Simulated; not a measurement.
# Zone-centre vibrations of H₂

H₂ (space group I4/mmm, No. 139), a = 2.812 Å and c = 3.857 Å. Zone-centre modes computed with LDA by linear response. Each line is drawn with a width of 8 cm⁻¹, chosen for the plot; the lines are those of transverse modes, and the longitudinal ones of polar modes lie higher.

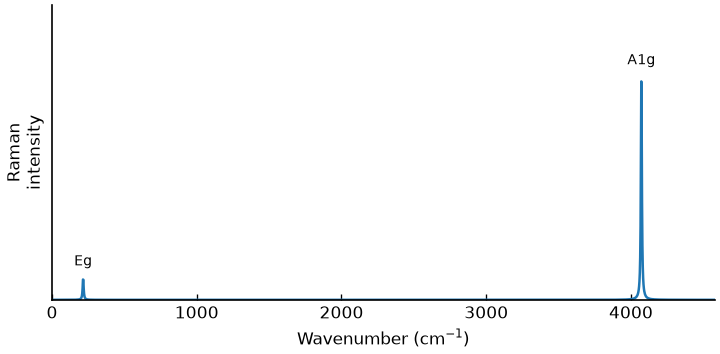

## Questions

1. At which wavenumber is the strongest Raman line?
2. How many lines does the Raman spectrum show, counting those above 3 % of the strongest?

## Answers

1. 4071.8 cm⁻¹.
2. Two, although there are 3 optical modes at the zone centre.

Whether H₂ takes this structure at room conditions isn't tested here.

Run time: 41 s on 4 threads of Arm Neoverse N1, shared host (DFPT phonons and Raman tensors, LDA, H, 2 atoms, k-mesh 12×12×12, cutoff 1006.8 eV).
